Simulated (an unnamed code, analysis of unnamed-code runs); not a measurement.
# Charge state −1 of V_Na in Na2MoO4 (Fd-3m), part 2 of 2

One charge state (−1) of a vacancy in Na2MoO4 (Fd-3m), run in a cell of 56 host atoms with 1 Na taken out.

unnamed code; plane-wave PAW DFT, PBEsol; relaxation and single points of a defect supercell at fixed charge in a uniform background.

So far: The starting structure; Geometry, PBEsol.

## (3) Levels and charges at this geometry

Level of this step: plane-wave PAW DFT, PBEsol; single point of a charged defect supercell on the structure relaxed with PBEsol (unnamed code).

This run also reports how far each state near the gap is spread.

qm1.point/input.yaml reads:

```yaml
crystal:
  checkpoint: "../qm1.relax_smeared.run"
  host: checkpoint
total_charge: -1
basis:
  ecutwfc: 420
  xc_grid: 2
hamiltonian:
  xc: pbesol
kpoints:
  mp_grid: { grid: [1, 1, 1] }
scf:
  occupations: { method: fermi_dirac, width: 0.01 }
  max_iter: 100
output:
  forces: true
  eigenvalues: true
  charged_corrections:
    epsilon: 2.94
    static_epsilon: 6.43
    defect_position: [0.375, 0.625, 0.875]
  eigenstates: { localisation: true }
  populations: true
  band_densities: [{ bands: [v1, v1] }, { bands: [c1, c1] }]
  write_density: true
  write_potential: true
  volumetric_format: npy
  elf: true
checkpoint:
  read: "../qm1.relax_smeared.run"
  write: "../qm1.point.run"
  compress: false
  write_wavefunctions: false
  write_every: 100000
```

The run is started by

```console
$ dft run input.yaml --threads 4 --pin off --max-ram 7536MiB --backend cpu --events-out ev --progress --plain --runs-dir out
```

Numbers of over 12 decimals in the logs are rounded to 6 here.

The log of the run:

```text
[...]
crystal.checkpoint: the structure is that of <dir>, a `relax` run, at its step 5: its result, under pbesol at a charge of -1 e; 55 atoms read, 0 with a starting moment; crystal.structure_sha256 for this input is
[...]
Crystal: 55 atoms, lattice volume = 750.032 Å³
Basis set: ecut = 420 eV, 14771 PW (Γ), exchange–correlation on 128×128×128 points (8 copies of the dense FFT grid, shifted against one another)
Bands: 275, of which v1, the nominal top of the filled ones, is band 220 counted from 1 (219 counted from 0)
Symmetry: 1 space group operations
[...]
k-points: 1
[...]
Stability of the state it starts from, as read at its close in the unpolarized treatment: not read negative (Ritz values of 1 − χ₀K, real part plus size of imaginary part, from 0.98 to 1.2, by its mixing steps under no symmetry)
[...]
SCF iter   1: F=—  HF=-79290.521726 eV  |F-HF|=—  |Δ(HF+E_count)|=         —  Δρ=3.50e-6  dr2=9.79e-8  ethr=7.04e-11  ⟨swp⟩=4.0  Hψ=433  notcnv=0
[...]
SCF iter   2: F=-79290.521726 eV  HF=-79290.521726 eV  |F-HF|=2.81e-8  |Δ(HF+E_count)|=   8.40e-9  Δρ=2.09e-6  dr2=3.59e-8  ethr=2.23e-11  ⟨swp⟩=7.0  Hψ=1382  notcnv=0
SCF 1 converged in 2 iterations: F = -79290.521726 eV  dr2 = 3.59e-8
[...]
SCF converged after 2 iterations
Free energy (F): -79290.521726 eV
[...]
Internal energy: -79290.521726 eV  (E = F + TS)
E sigma→0 (E₀):  -79290.521726 eV
Fermi energy:    6.210989 eV
[...]
--- Forces (eV/Å), atoms counted from 1 ---
  atom   1  Na     0.00024349     0.00085496    -0.00009715
  atom   2  Na     0.00183320    -0.00102741     0.00228537
  [... 3 atoms left out ...]
  atom   6  Na     0.00209790    -0.00229597     0.00142274
  atom   7  Na    -0.00151931     0.00194231    -0.00076354
  [... 2 atoms left out ...]
  atom  10  Na     0.00133840    -0.00288278     0.00165786
  [... 13 atoms left out ...]
  atom  24  O     -0.00050023     0.00222439    -0.00047962
  [... 4 atoms left out ...]
  atom  29  O      0.00123190    -0.00072620     0.00225761
  [... 3 atoms left out ...]
  atom  33  O      0.00218279     0.00033015     0.00007632
  [... 9 atoms left out ...]
  atom  43  O     -0.00177016     0.00043155    -0.00061343
  [... 5 atoms left out ...]
  atom  49  O      0.00124610    -0.00228556     0.00065654
  [... 3 atoms left out ...]
  atom  53  O     -0.00058848    -0.00045394    -0.00345492
  [... 2 atoms left out ...]
  max |Σ_I F_I| component: 2.34e-5 eV/Å
--- Charged-cell corrections in eV (Makov–Payne, q = -1.000 e, ε = 2.940 of the electrons, 6.430 with the ions) ---
[...]
E_corr1          = +0.764750  (monopole, q²α_M/2εL)
  F Makov-Payne    = n/a  (the rows are of the electrons' constant alone; dft place-levels tells what screens the charge)
[...]
--- Band table (eV) ---
[...]
--- Löwdin populations: 55 sites ---
  site symbol       q [e]
     0     Na      8.2626
     1     Na      8.2586
  [... 3 atoms left out ...]
     5     Na      8.2586
     6     Na      8.2586
  [... 2 atoms left out ...]
     9     Na      8.2586
  [... 13 atoms left out ...]
    23      O      6.6461
  [... 4 atoms left out ...]
    28      O      6.6460
  [... 3 atoms left out ...]
    32      O      6.6461
  [... 9 atoms left out ...]
    42      O      6.6461
  [... 5 atoms left out ...]
    48      O      6.6461
  [... 3 atoms left out ...]
    52      O      6.6460
  [... 2 atoms left out ...]
  spilling = 0.004767 (of n_electrons = 440.000000)
--- Band densities, each state counted as filled ---
  window                                       electrons  max residual (eV)  cut levels
  bands: [v1, v1]                               2.000000             1.1e-9           1
  bands: [c1, c1]                               2.000000             5.4e-5           1
```

Wall time 3.5 s (4 threads of Arm Neoverse V2, shared host); peak memory 0.95 GiB.

States next to the filling edge at the first k-point, on the run's own zero (eigenstates.tsv). The participation number counts the atoms that a state is spread over, of 55; bands count from 0.

| spin | band | energy (eV) | occupation | participation | largest share on | share |
| --- | --- | --- | --- | --- | --- | --- |
| both | 214 | 3.916 | 2.00 | 21.9 | O37 | 0.11 |
| both | 215 | 3.916 | 2.00 | 21.9 | O37 | 0.10 |
| both | 216 | 3.961 | 2.00 | 23.0 | O27 | 0.05 |
| both | 217 | 3.965 | 2.00 | 16.6 | O43 | 0.09 |
| both | 218 | 3.994 | 2.00 | 22.0 | O45 | 0.07 |
| both | 219 | 3.994 | 2.00 | 22.0 | O36 | 0.09 |
| both | 220 | 8.428 | 0.00 | 10.6 | Mo22 | 0.20 |
| both | 221 | 8.428 | 0.00 | 10.6 | Mo22 | 0.20 |
| both | 222 | 8.502 | 0.00 | 13.9 | Mo21 | 0.16 |
| both | 223 | 8.502 | 0.00 | 13.9 | Mo23 | 0.15 |
| both | 224 | 8.505 | 0.00 | 12.4 | Mo22 | 0.18 |

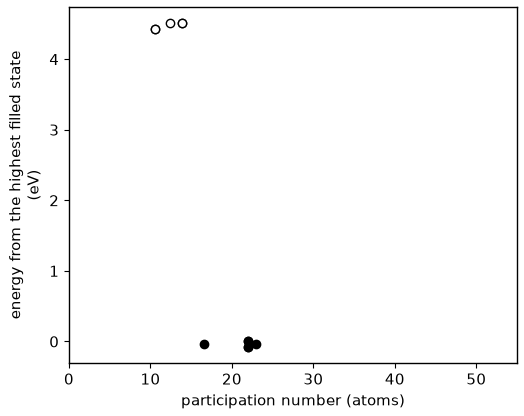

States next to the filling edge at the first k-point: energy against spread. Filled marks are occupied, open marks empty.

Under PBEsol at the zone centre alone, the highest filled state is spread over 22 of 55 atoms, and the lowest empty one, 4.43 eV above it, is spread over 11 of 55 atoms.

Valence electrons by atom (Löwdin), nearest atoms first, with the excess over far atoms of the same element, which can also hold differences between inequivalent host sites (the log counts sites from 0):

| atom | distance from the centre (Å) | electrons | excess |
| --- | --- | --- | --- |
| O29 | 2.51 | 6.646 | -0.066 |
| O24 | 2.52 | 6.646 | -0.066 |
| O43 | 2.52 | 6.646 | -0.066 |
| O33 | 2.52 | 6.646 | -0.066 |
| O49 | 2.52 | 6.646 | -0.066 |
| O53 | 2.52 | 6.646 | -0.066 |
| Na2 | 3.08 | 8.259 | -0.006 |
| Na7 | 3.08 | 8.259 | -0.006 |

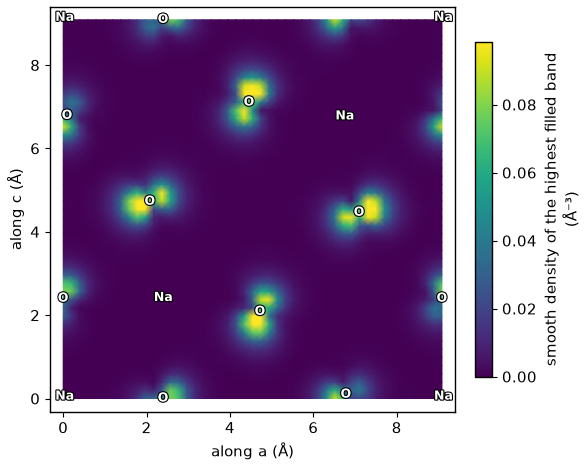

Smooth density of the highest filled band in the ac plane at fractional y = 0.625, through the centre, with atoms of Na and O within 0.45 Å of it.

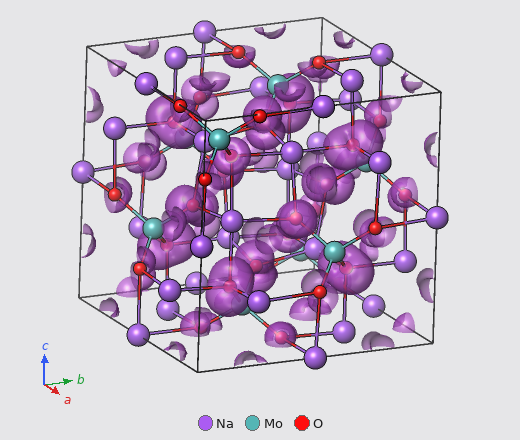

Surface of smooth density of the highest filled band = 0.0088 Å⁻³, which holds about 70 % of the integral of its size.

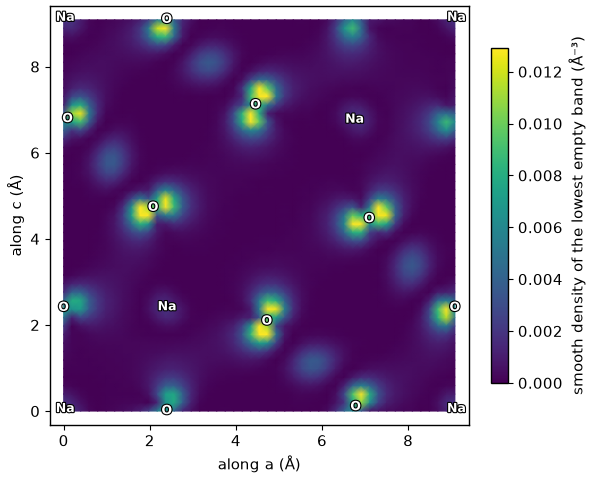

Smooth density of the lowest empty band in the ac plane at fractional y = 0.625, through the centre, with atoms of Na and O within 0.45 Å of it.

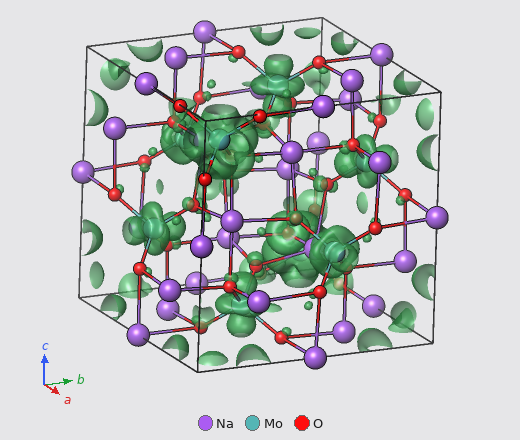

Surface of smooth density of the lowest empty band = 0.01 Å⁻³, which holds about 70 % of the integral of its size.

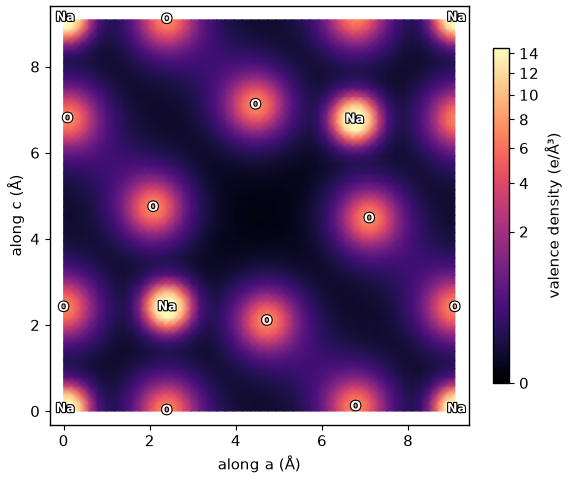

Valence density in the ac plane at fractional y = 0.625, through the centre, with atoms of Na and O within 0.45 Å of it. It is the smooth field of the valence electrons, not physical close to the nuclei. The colour scale is stretched toward low values.

From the caveats of place-levels on the PBEsol run of this state at the zone centre alone, each cut to its opening words:

- charge −1: it parts from the run at its places by a charge that spreads by about 3.6 Å along one vector (1.6 Å or more is wide), by its potential at epsilon 2.94, taken [...]
- charge −1: its only k-point is the zone centre, where a defect's energies can be off by tenths of an eV or more

## (4) Outcome

```
charge                                                                 : −1
total moment                                                           : none, the run has no spin polarisation
energy gained in the first finished relaxation of this state as set up : 1.94 eV, from the randomly displaced start
largest displacement from the ideal sites                              : 0.14 Å
atoms nearest to the centre                                            : O 2.51, O 2.52, O 2.52, O 2.52, O 2.52, O 2.52 Å
highest filled state at the first k-point                              : spread over 22 of 55 atoms
lowest empty state at the first k-point                                : 4.43 eV above it, spread over 11 of 55 atoms
```

**Reading.** At charge −1 the cell relaxes by 1.94 eV from its start (a figure that depends in part on that start) in its first finished relaxation; after the last one (PBEsol) atoms stand up to 0.14 Å from the ideal sites; at the first k-point the highest filled state is spread over 22 of 55 atoms and the lowest empty one lies 4.43 eV above it. place-levels (PBEsol) holds charge −1 at 0 μB, and puts (0/−1) at 0.28 eV above the valence top, with a gap of 4.45 eV. The energy fell by 1.941 eV from the randomly displaced start; against the sites as typed, Na7 ends farthest off, by 0.14 Å, once the mean shift is taken out. Against a neutral run at the same places, place-levels reads the difference in charge as wide (3.62 Å where it is widest against the cell, wide from 1.57 Å); the carrier so read can be that of either run. Limits: sampling at the zone centre alone can move energies of charged and open-shell states by tenths of an eV or more in cells of this size; PBEsol makes the gap too small and tends to spread out bound carriers.

[Logs are printed without paths, hosts, clocks, repeated set-up lines and the standing remarks that a program may print on its own settings, such as how far it seeks lower states.]

[Hosts, paths, dates, database ids (printed as entryN), source tags and the programs' standing remarks are cut or masked in the printed files.]

[A defect's name tells the site on which it was built; relaxed atoms can leave that site.]

[For some hosts the program warned that the k-mesh of the response run may be too coarse for force constants and the static dielectric constant; such warnings are not shown here.]
